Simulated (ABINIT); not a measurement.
Two runs on LiCl (Fm-3m).

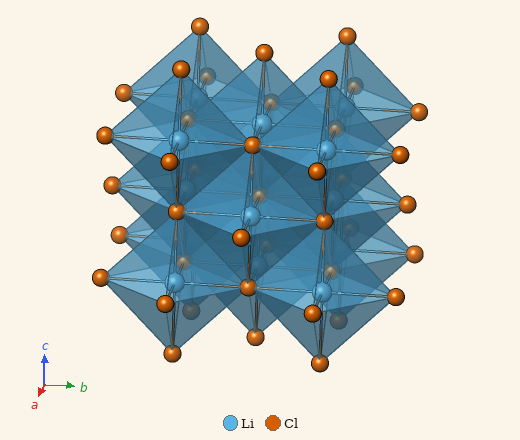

The structure (lithium blue, chlorine orange). Some periodic images of atoms are drawn too.

```cif
data_structure
_symmetry_space_group_name_H-M 'P 1'
_symmetry_Int_Tables_number 1
_cell_length_a 3.6367
_cell_length_b 3.6367
_cell_length_c 3.6367
_cell_angle_alpha 60.000
_cell_angle_beta 60.000
_cell_angle_gamma 60.000
_cell_volume 34.01
loop_
_atom_site_label
_atom_site_type_symbol
_atom_site_fract_x
_atom_site_fract_y
_atom_site_fract_z
_atom_site_occupancy
Li1 Li 0.00000 0.00000 0.00000 1
Cl2 Cl 0.50000 0.50000 0.50000 1
```

The cell and positions come from the Crystallography Open Database and are kept as given unless a step says otherwise.

The first (ABINIT, G0W0 on PBE, norm-conserving files, 4×4×4 mesh, 256 bands, screening to 261.2 eV, Godby-Needs plasmon pole) moved the gap on the mesh from 6.28 eV to 9.02 eV.

**Question.** What gap does the second give (ABINIT, evGW0 on PBE, norm-conserving files, 4×4×4 mesh, 256 bands, screening to 261.2 eV, Godby-Needs plasmon pole, carried to self-consistency)?

9.45 eV, that is +0.43 eV from the first. Updating the levels in G widens the gap a little.

The 4×4×4 mesh is coarse for this cell, which bears on the long-range parts of exchange and screening.

Measured cost of this study's runs, whether or not they are used above (ABINIT, PBE, LiCl, 2 atoms, cutoff 33 Ha), all on 4 MPI ranks of Intel Xeon Platinum 8259CL at 2.50GHz (Skylake/Cascade Lake), shared host:

| run | k-mesh | bands | screening cutoff | frequencies | runs | wall time |
| --- | --- | --- | --- | --- | --- | --- |
| SCF | 8×8×8 | – | – | – | 1 | 15 s |
| states at fixed density | 4×4×4 | 264 | – | – | 1 | 28 s |
| screening | 4×4×4 | 256 | 9.6 Ha | plasmon pole | 1 | 87 s |
| G0W0 self-energy | 4×4×4 | 256 | 9.6 Ha | plasmon pole | 1 | 49 s |
| evGW0 self-energy, one cycle | 4×4×4 | 256 | 9.6 Ha | plasmon pole | 4 | 12 to 15 min each |

Each time is that of one step. Some steps read the files of earlier runs, which need not all be listed here.

[Paths, hosts, dates, memory and timing lines, banners, echoed tables and standing remarks are left out of the program output.]

[Logs are printed without paths, hosts, clocks, repeated set-up lines and the standing remarks that a program may print on its own settings, such as how far it seeks lower states.]

[Runs of the session that timed out or met a known fault of the program may be left out.]

[Hosts, paths, dates, database ids (printed as entryN), source tags and the programs' standing remarks are cut or masked in the printed files.]

[G0W0 gaps are taken among the corrected bands and points alone; a level outside them can change the order at an edge.]

[Where the unnamed code stands beside ABINIT at settings called matched, ABINIT's density can come from a denser mesh and the files from another edition; pairs whose starting gaps differed by over 0.03 eV were left out, so agreement reads better than it is.]
